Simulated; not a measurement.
# BSiH₃ (triplet): PBE, r2SCAN, PBE0, B3LYP, r2SCANh over a scan of the distance B1–H4 along a hydrogen transfer, cc-pVTZ, part 2 of 3

Gaussian basis; cc-pVTZ, all electrons in the functionals. Earlier steps stand in the parts before.

### Step 12. PBE0, 1.194 Å

Contents of in.yaml:

```yaml
crystal:
  periodic: [false, false, false]
  atoms:
    - {symbol: B, position_ang: [-2.293319, 0.000000, 0.000000]}
    - {symbol: H, position_ang: [-2.890052, 1.033571, 0.000000]}
    - {symbol: H, position_ang: [-2.890052, -1.033571, 0.000000]}
    - {symbol: H, position_ang: [-1.099854, 0.000000, 0.000000]}
    - {symbol: Si, position_ang: [1.129681, 0.000000, 0.000000]}
basis:
  gaussian: {orbitals: cc-pVTZ}
magnetization: {spin_polarized: true, initial_magnetization: 2}
hamiltonian: {xc: {name: PBE0}}
output: {orbitals: {seedname: orbitals}}
```

Launch:

```sh
dft run in.yaml --threads 2 --pin off --events-out ev --progress --plain --max-ram 24576MiB --backend cuda --devices 0, --max-vram 18GiB
```

What it wrote, shortened:

```text
Functional definition: PBE0
  name "PBE0"
  cite "Adamo & Barone, J. Chem. Phys. 110, 6158 (1999) doi:10.1063/1.478522"
  cite "Perdew, Burke & Ernzerhof, Phys. Rev. Lett. 77, 3865 (1996) doi:10.1103/PhysRevLett.77.3865"
  parent pbe
[...]
676 factors; their error is unknown
[...]
mean field -8594.09353950 eV, -315.8271122906 hartree, gradient 1.1e-5 eV, S^2 2.006284; 3 other end points of the search recorded, 0 dependent functions left out
reference -8594.09356825 eV, -315.8271133473 hartree; 12, 10 occupied and 94, 96 virtual orbitals, 676 factors
Total energy: -8594.09356825 eV, -315.8271133473 hartree
```

Run time: 18 s. Hardware: 1 × H100 (card shared with other runs) with 2 threads of AMD EPYC 7R13, shared host; peak host memory 0.78 GiB.

From the report: ⟨S²⟩ of the determinant 2.006 (pure triplet: 2.00).

The fields below are evaluated on a grid from the run's orbitals.

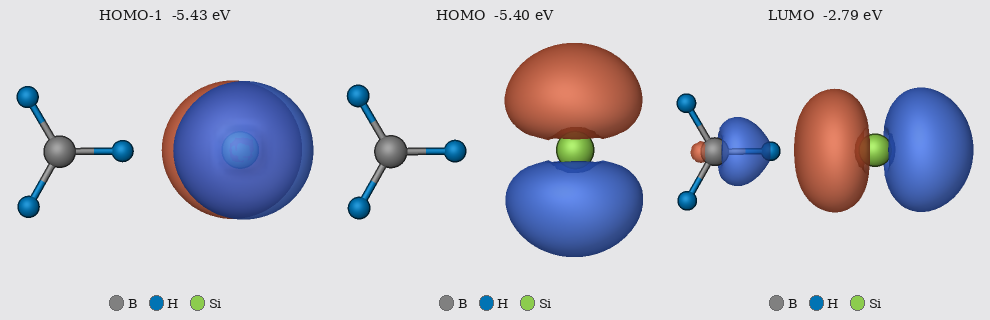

PBE0/cc-pVTZ orbitals (alpha spin) near the gap, drawn at the value that encloses 70 % of each; the two colours are the two signs.

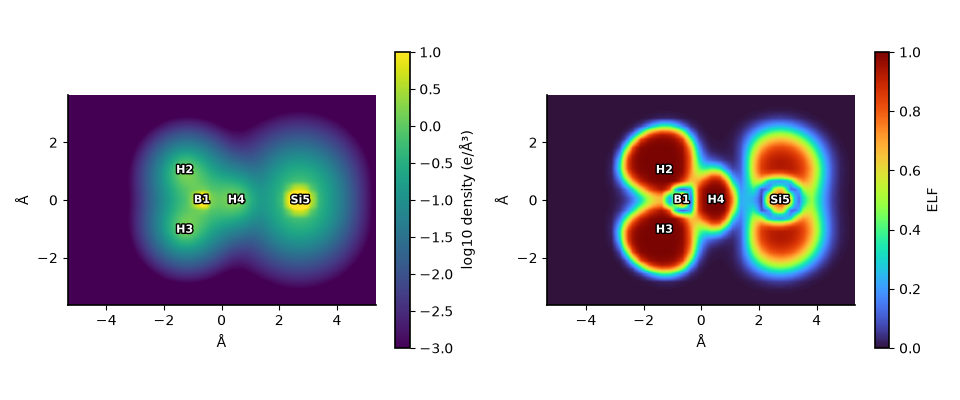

Density (left) and ELF (right) in a plane through or near 5 of the atoms.

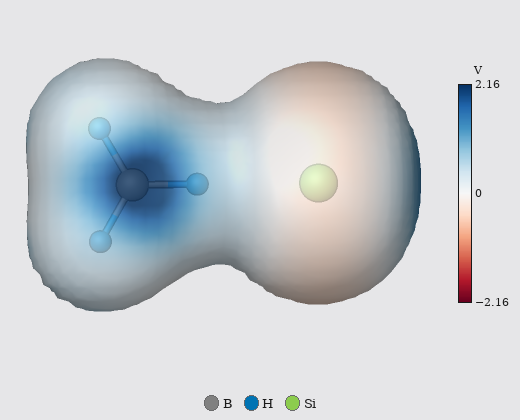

The potential that a unit positive charge feels on the 0.002 e/bohr³ surface, from -0.39 V near Si5 to 2.16 V near B1.

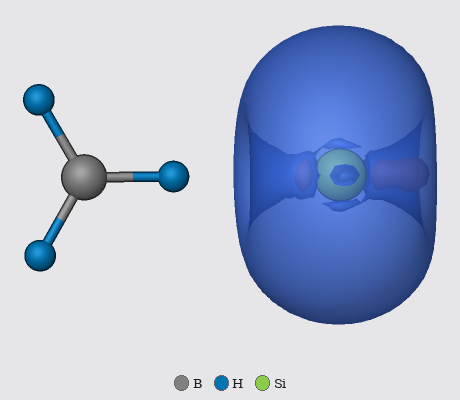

Spin density at ±0.02 e/Å³ (alpha excess blue, beta excess red).

### Step 13. PBE0, 1.306 Å

Contents of in.yaml:

```yaml
crystal:
  periodic: [false, false, false]
  atoms:
    - {symbol: B, position_ang: [-2.296025, 0.000000, 0.000000]}
    - {symbol: H, position_ang: [-2.892758, 1.033571, 0.000000]}
    - {symbol: H, position_ang: [-2.892758, -1.033571, 0.000000]}
    - {symbol: H, position_ang: [-0.990025, 0.000000, 0.000000]}
    - {symbol: Si, position_ang: [1.126975, 0.000000, 0.000000]}
basis:
  gaussian: {orbitals: cc-pVTZ}
magnetization: {spin_polarized: true, initial_magnetization: 2}
hamiltonian: {xc: {name: PBE0}}
output: {forces: true, orbitals: {seedname: orbitals}}
```

Launched as before.

What it wrote, shortened:

```text
Functional definition: PBE0
  name "PBE0"
  cite "Adamo & Barone, J. Chem. Phys. 110, 6158 (1999) doi:10.1063/1.478522"
  cite "Perdew, Burke & Ernzerhof, Phys. Rev. Lett. 77, 3865 (1996) doi:10.1103/PhysRevLett.77.3865"
  parent pbe
[...]
676 factors; their error is unknown
[...]
mean field -8594.03001497 eV, -315.8247778074 hartree, gradient 6.4e-6 eV, S^2 2.006693; 4 other end points of the search recorded, 0 dependent functions left out
[...]
Atom 1 at    -2.892758     1.033571     0.000000 Å, force     0.281206     0.024667    -0.000000 eV/Å
Atom 2 at    -2.892758    -1.033571     0.000000 Å, force     0.281206    -0.024667    -0.000000 eV/Å
Atom 3 at    -0.990025     0.000000     0.000000 Å, force    -1.419987    -0.000000     0.000000 eV/Å
Atom 4 at     1.126975     0.000000     0.000000 Å, force    -0.346862     0.000000    -0.000000 eV/Å
Dipole moment:    -0.266068    -0.000000    -0.000000 e Å
```

Run time: 18 s. Hardware: 1 × H100 (card shared with other runs) with 2 threads of AMD EPYC 7R13, shared host; peak host memory 0.78 GiB.

From the report: ⟨S²⟩ of the determinant 2.007 (pure triplet: 2.00).

From 1.194 Å: +1.5 kcal/mol.

### Step 14. PBE0, 1.532 Å

Contents of in.yaml:

```yaml
crystal:
  periodic: [false, false, false]
  atoms:
    - {symbol: B, position_ang: [-2.301459, 0.000000, 0.000000]}
    - {symbol: H, position_ang: [-2.898192, 1.033571, 0.000000]}
    - {symbol: H, position_ang: [-2.898192, -1.033571, 0.000000]}
    - {symbol: H, position_ang: [-0.769459, 0.000000, 0.000000]}
    - {symbol: Si, position_ang: [1.121541, 0.000000, 0.000000]}
basis:
  gaussian: {orbitals: cc-pVTZ}
magnetization: {spin_polarized: true, initial_magnetization: 2}
hamiltonian: {xc: {name: PBE0}}
output: {forces: true, orbitals: {seedname: orbitals}}
```

The command is unchanged.

What it wrote, shortened:

```text
Functional definition: PBE0
  name "PBE0"
  cite "Adamo & Barone, J. Chem. Phys. 110, 6158 (1999) doi:10.1063/1.478522"
  cite "Perdew, Burke & Ernzerhof, Phys. Rev. Lett. 77, 3865 (1996) doi:10.1103/PhysRevLett.77.3865"
  parent pbe
[...]
676 factors; their error is unknown
[...]
mean field -8593.50255459 eV, -315.8053939959 hartree, gradient 1.4e-5 eV, S^2 2.007829; 7 other end points of the search recorded, 0 dependent functions left out
[...]
Atom 1 at    -2.898192     1.033571     0.000000 Å, force     0.502712     0.099686    -0.000000 eV/Å
Atom 2 at    -2.898192    -1.033571     0.000000 Å, force     0.502712    -0.099686    -0.000000 eV/Å
Atom 3 at    -0.769459     0.000000     0.000000 Å, force    -2.901992    -0.000000    -0.000000 eV/Å
Atom 4 at     1.121541     0.000000     0.000000 Å, force    -0.366571     0.000000     0.000000 eV/Å
Dipole moment:    -0.436290     0.000000     0.000000 e Å
```

Run time: 15 s. Hardware: 1 × H100 (card shared with other runs) with 2 threads of AMD EPYC 7R13, shared host; peak host memory 0.78 GiB.

From the report: ⟨S²⟩ of the determinant 2.008 (pure triplet: 2.00).

From 1.194 Å: +13.6 kcal/mol.

The fields below are evaluated on a grid from the run's orbitals.

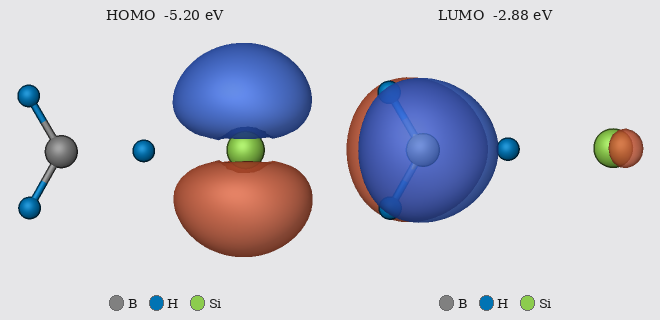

PBE0/cc-pVTZ orbitals (alpha spin) near the gap, drawn at the value that encloses 70 % of each; the two colours are the two signs.

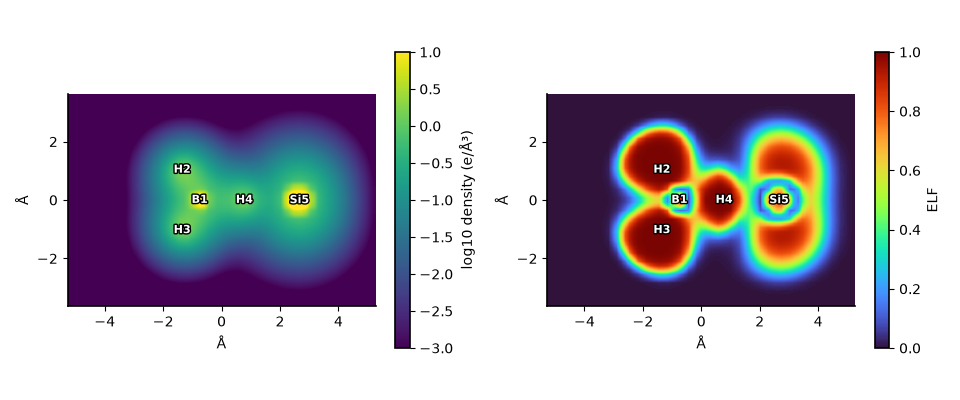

Density (left) and ELF (right) in a plane through or near 5 of the atoms.

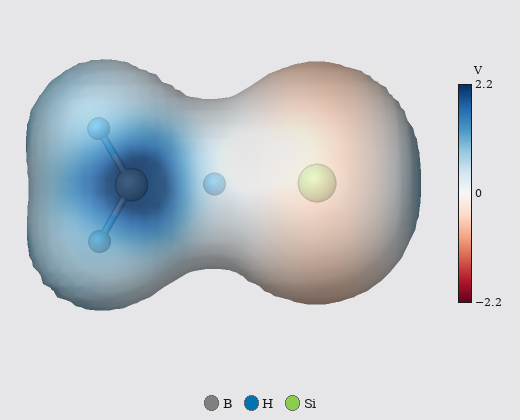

The potential that a unit positive charge feels on the 0.002 e/bohr³ surface, from -0.55 V near Si5 to 2.20 V near B1.

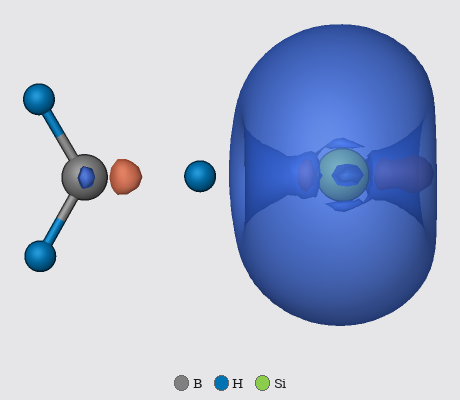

Spin density at ±0.02 e/Å³ (alpha excess blue, beta excess red).

### Step 15. PBE0, 1.757 Å

Contents of in.yaml:

```yaml
crystal:
  periodic: [false, false, false]
  atoms:
    - {symbol: B, position_ang: [-2.306869, 0.000000, 0.000000]}
    - {symbol: H, position_ang: [-2.903602, 1.033571, 0.000000]}
    - {symbol: H, position_ang: [-2.903602, -1.033571, 0.000000]}
    - {symbol: H, position_ang: [-0.549869, 0.000000, 0.000000]}
    - {symbol: Si, position_ang: [1.116131, 0.000000, 0.000000]}
basis:
  gaussian: {orbitals: cc-pVTZ}
magnetization: {spin_polarized: true, initial_magnetization: 2}
hamiltonian: {xc: {name: PBE0}}
output: {orbitals: {seedname: orbitals}}
```

Launched as before.

What it wrote, shortened:

```text
Functional definition: PBE0
  name "PBE0"
  cite "Adamo & Barone, J. Chem. Phys. 110, 6158 (1999) doi:10.1063/1.478522"
  cite "Perdew, Burke & Ernzerhof, Phys. Rev. Lett. 77, 3865 (1996) doi:10.1103/PhysRevLett.77.3865"
  parent pbe
[...]
676 factors; their error is unknown
[...]
mean field -8592.79531655 eV, -315.7794034774 hartree, gradient 7.0e-6 eV, S^2 2.009616; 10 other end points of the search recorded, 0 dependent functions left out
reference -8592.79534591 eV, -315.7794045562 hartree; 12, 10 occupied and 94, 96 virtual orbitals, 676 factors
Total energy: -8592.79534591 eV, -315.7794045562 hartree
```

Run time: 31 s. Hardware: 1 × H100 (card shared with other runs) with 2 threads of AMD EPYC 7R13, shared host; peak host memory 0.78 GiB.

From the report: ⟨S²⟩ of the determinant 2.010 (pure triplet: 2.00).

From 1.194 Å: +29.9 kcal/mol.

The fields below are evaluated on a grid from the run's orbitals.

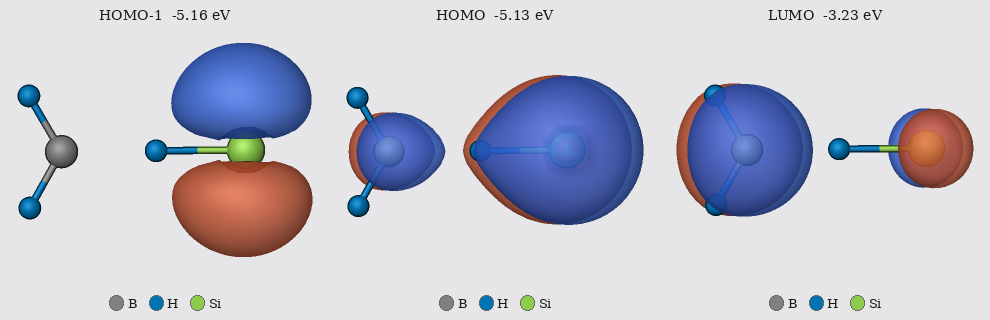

Frontier orbitals at PBE0/cc-pVTZ (alpha spin); each surface holds 70 % of the orbital's density, blue and red mark the sign.

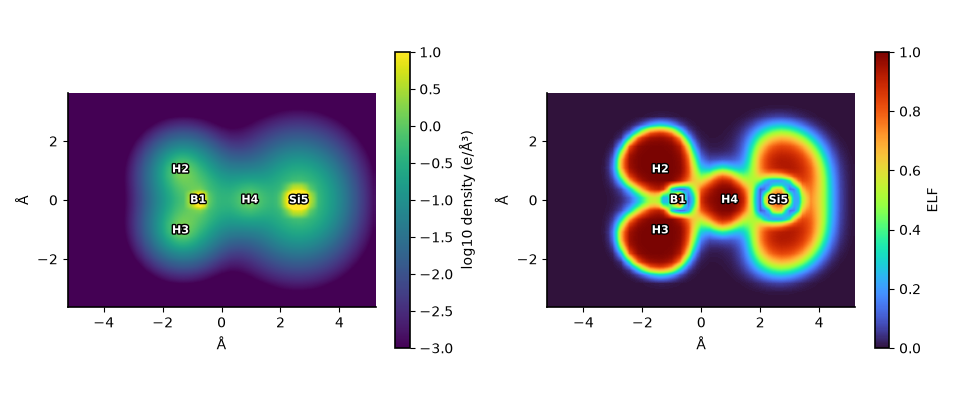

Density (left) and ELF (right) in a plane through or near 5 of the atoms.

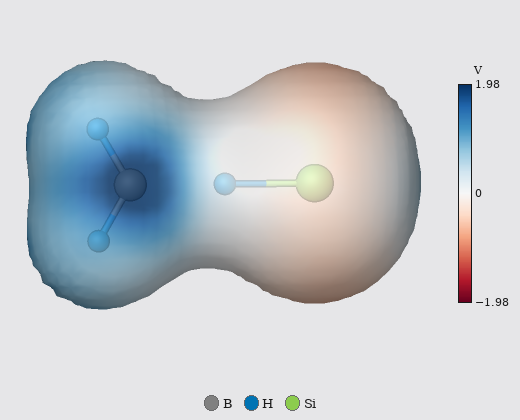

Electrostatic potential on the surface of density 0.002 e/bohr³; red is low, blue high. It runs from -0.58 V near Si5 to 1.98 V near B1.

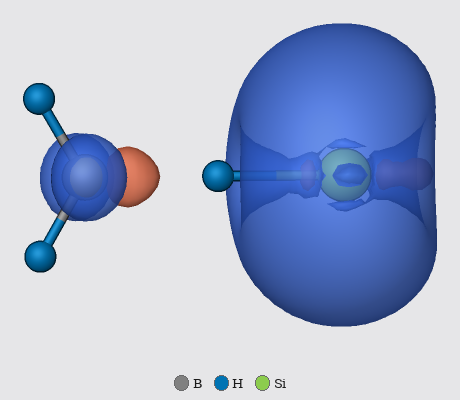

Spin density at ±0.02 e/Å³ (alpha excess blue, beta excess red).

### Step 16. PBE0, 1.983 Å

Contents of in.yaml:

```yaml
crystal:
  periodic: [false, false, false]
  atoms:
    - {symbol: B, position_ang: [-2.312303, 0.000000, 0.000000]}
    - {symbol: H, position_ang: [-2.909036, 1.033571, 0.000000]}
    - {symbol: H, position_ang: [-2.909036, -1.033571, 0.000000]}
    - {symbol: H, position_ang: [-0.329303, 0.000000, 0.000000]}
    - {symbol: Si, position_ang: [1.110697, 0.000000, 0.000000]}
basis:
  gaussian: {orbitals: cc-pVTZ}
magnetization: {spin_polarized: true, initial_magnetization: 2}
hamiltonian: {xc: {name: PBE0}}
output: {forces: true, orbitals: {seedname: orbitals}}
```

Launched as before.

What it wrote, shortened:

```text
Functional definition: PBE0
  name "PBE0"
  cite "Adamo & Barone, J. Chem. Phys. 110, 6158 (1999) doi:10.1063/1.478522"
  cite "Perdew, Burke & Ernzerhof, Phys. Rev. Lett. 77, 3865 (1996) doi:10.1103/PhysRevLett.77.3865"
  parent pbe
[...]
676 factors; their error is unknown
[...]
mean field -8592.11069256 eV, -315.7542440097 hartree, gradient 5.5e-8 eV, S^2 2.018673; 9 other end points of the search recorded, 0 dependent functions left out
[...]
WARN: the results are in doubt because the forces break the atoms' symmetry
[...]
Atom 1 at    -2.909036     1.033571     0.000000 Å, force     0.177941     0.197614    -0.000000 eV/Å
Atom 2 at    -2.909036    -1.033571     0.000000 Å, force     0.130705    -0.171053    -0.000000 eV/Å
Atom 3 at    -0.329303     0.000000     0.000000 Å, force    -2.336267     0.197232    -0.000000 eV/Å
Atom 4 at     1.110697     0.000000     0.000000 Å, force     2.541345    -0.095366     0.000000 eV/Å
Dipole moment:    -0.069383     0.021606     0.000000 e Å
In doubt: the forces break the atoms' symmetry
```

Run time: 17 s. Hardware: 1 × H100 (card shared with other runs) with 2 threads of AMD EPYC 7R13, shared host; peak host memory 0.78 GiB.

From the report: ⟨S²⟩ of the determinant 2.019 (pure triplet: 2.00). Mind the lines of doubt at the end of the log.

From 1.194 Å: +45.7 kcal/mol.

Orbitals, density, ELF and potential are computed afterwards from the orbital file.

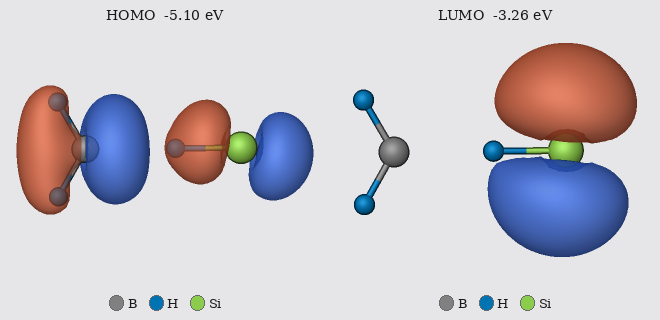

Frontier orbitals at PBE0/cc-pVTZ (alpha spin); each surface holds 70 % of the orbital's density, blue and red mark the sign.

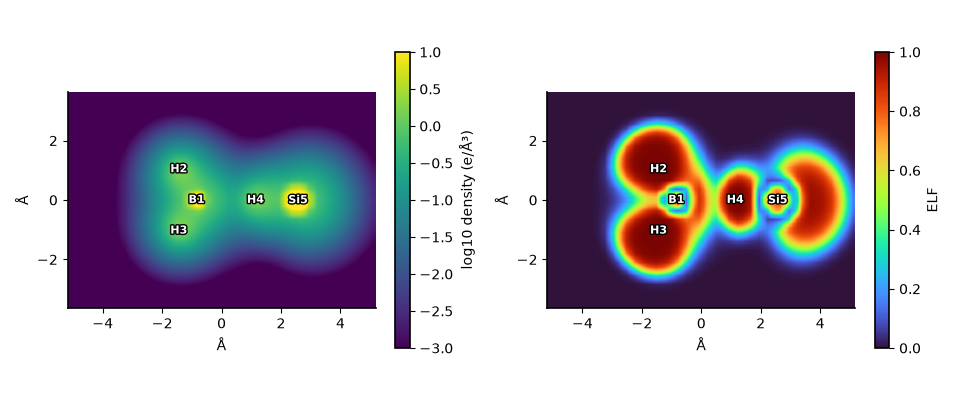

Density (left) and ELF (right) in a plane through or near 5 of the atoms.

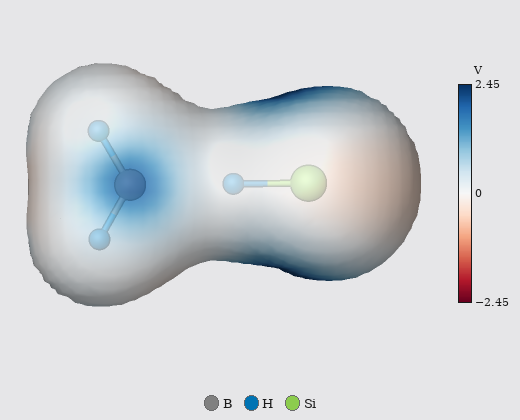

The potential that a unit positive charge feels on the 0.002 e/bohr³ surface, from -0.42 to 2.45 V.

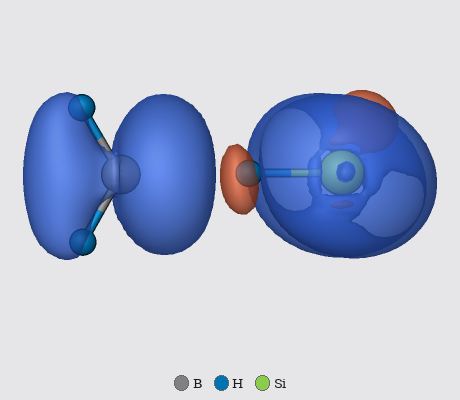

Spin density at ±0.02 e/Å³ (alpha excess blue, beta excess red).

### Step 17. B3LYP, 1.194 Å

Contents of in.yaml:

```yaml
crystal:
  periodic: [false, false, false]
  atoms:
    - {symbol: B, position_ang: [-2.293319, 0.000000, 0.000000]}
    - {symbol: H, position_ang: [-2.890052, 1.033571, 0.000000]}
    - {symbol: H, position_ang: [-2.890052, -1.033571, 0.000000]}
    - {symbol: H, position_ang: [-1.099854, 0.000000, 0.000000]}
    - {symbol: Si, position_ang: [1.129681, 0.000000, 0.000000]}
basis:
  gaussian: {orbitals: cc-pVTZ}
magnetization: {spin_polarized: true, initial_magnetization: 2}
hamiltonian: {xc: {name: B3LYP}}
```

The command is unchanged.

What it wrote, shortened:

```text
Functional definition: B3LYP
  name "B3LYP"
  cite "Stephens, Devlin, Chabalowski & Frisch, J. Phys. Chem. 98, 11623 (1994) doi:10.1021/j100096a001"
  cite "Becke, Phys. Rev. A 38, 3098 (1988) doi:10.1103/PhysRevA.38.3098"
  cite "Lee, Yang & Parr, Phys. Rev. B 37, 785 (1988) doi:10.1103/PhysRevB.37.785"
  cite "Vosko, Wilk & Nusair, Can. J. Phys. 58, 1200 (1980) doi:10.1139/p80-159"
[...]
676 factors; their error is unknown
[...]
mean field -8599.50180829 eV, -316.0258625029 hartree, gradient 7.0e-6 eV, S^2 2.004134; 4 other end points of the search recorded, 0 dependent functions left out
reference -8599.50203598 eV, -316.0258708703 hartree; 12, 10 occupied and 94, 96 virtual orbitals, 676 factors
Total energy: -8599.50203598 eV, -316.0258708703 hartree
```

It took 15 s on 1 × H100 (card shared with other runs) with 2 threads of AMD EPYC 7R13, shared host; peak host memory 0.78 GiB.

From the report: ⟨S²⟩ of the determinant 2.004 (pure triplet: 2.00).

### Step 18. B3LYP, 1.306 Å

Contents of in.yaml:

```yaml
crystal:
  periodic: [false, false, false]
  atoms:
    - {symbol: B, position_ang: [-2.296025, 0.000000, 0.000000]}
    - {symbol: H, position_ang: [-2.892758, 1.033571, 0.000000]}
    - {symbol: H, position_ang: [-2.892758, -1.033571, 0.000000]}
    - {symbol: H, position_ang: [-0.990025, 0.000000, 0.000000]}
    - {symbol: Si, position_ang: [1.126975, 0.000000, 0.000000]}
basis:
  gaussian: {orbitals: cc-pVTZ}
magnetization: {spin_polarized: true, initial_magnetization: 2}
hamiltonian: {xc: {name: B3LYP}}
```

Launched as before.

What it wrote, shortened:

```text
Functional definition: B3LYP
  name "B3LYP"
  cite "Stephens, Devlin, Chabalowski & Frisch, J. Phys. Chem. 98, 11623 (1994) doi:10.1021/j100096a001"
  cite "Becke, Phys. Rev. A 38, 3098 (1988) doi:10.1103/PhysRevA.38.3098"
  cite "Lee, Yang & Parr, Phys. Rev. B 37, 785 (1988) doi:10.1103/PhysRevB.37.785"
  cite "Vosko, Wilk & Nusair, Can. J. Phys. 58, 1200 (1980) doi:10.1139/p80-159"
[...]
676 factors; their error is unknown
[...]
mean field -8599.41685921 eV, -316.0227406820 hartree, gradient 8.3e-6 eV, S^2 2.004350; 4 other end points of the search recorded, 0 dependent functions left out
reference -8599.41708703 eV, -316.0227490542 hartree; 12, 10 occupied and 94, 96 virtual orbitals, 676 factors
Total energy: -8599.41708703 eV, -316.0227490542 hartree
```

Wall time 19 s (1 × H100 (card shared with other runs) with 2 threads of AMD EPYC 7R13, shared host); peak host memory 0.78 GiB.

From the report: ⟨S²⟩ of the determinant 2.004 (pure triplet: 2.00).

From 1.194 Å: +2.0 kcal/mol.

### Step 19. B3LYP, 1.532 Å

Contents of in.yaml:

```yaml
crystal:
  periodic: [false, false, false]
  atoms:
    - {symbol: B, position_ang: [-2.301459, 0.000000, 0.000000]}
    - {symbol: H, position_ang: [-2.898192, 1.033571, 0.000000]}
    - {symbol: H, position_ang: [-2.898192, -1.033571, 0.000000]}
    - {symbol: H, position_ang: [-0.769459, 0.000000, 0.000000]}
    - {symbol: Si, position_ang: [1.121541, 0.000000, 0.000000]}
basis:
  gaussian: {orbitals: cc-pVTZ}
magnetization: {spin_polarized: true, initial_magnetization: 2}
hamiltonian: {xc: {name: B3LYP}}
```

Launched as before.

What it wrote, shortened:

```text
Functional definition: B3LYP
  name "B3LYP"
  cite "Stephens, Devlin, Chabalowski & Frisch, J. Phys. Chem. 98, 11623 (1994) doi:10.1021/j100096a001"
  cite "Becke, Phys. Rev. A 38, 3098 (1988) doi:10.1103/PhysRevA.38.3098"
  cite "Lee, Yang & Parr, Phys. Rev. B 37, 785 (1988) doi:10.1103/PhysRevB.37.785"
  cite "Vosko, Wilk & Nusair, Can. J. Phys. 58, 1200 (1980) doi:10.1139/p80-159"
[...]
676 factors; their error is unknown
[...]
mean field -8598.86527946 eV, -316.0024704999 hartree, gradient 2.5e-5 eV, S^2 2.004946; 9 other end points of the search recorded, 0 dependent functions left out
reference -8598.86550901 eV, -316.0024789357 hartree; 12, 10 occupied and 94, 96 virtual orbitals, 676 factors
Total energy: -8598.86550901 eV, -316.0024789357 hartree
```

It took 16 s on 1 × H100 (card shared with other runs) with 2 threads of AMD EPYC 7R13, shared host; peak host memory 0.77 GiB.

From the report: ⟨S²⟩ of the determinant 2.005 (pure triplet: 2.00).

From 1.194 Å: +14.7 kcal/mol.

[end of part 2 of 3]
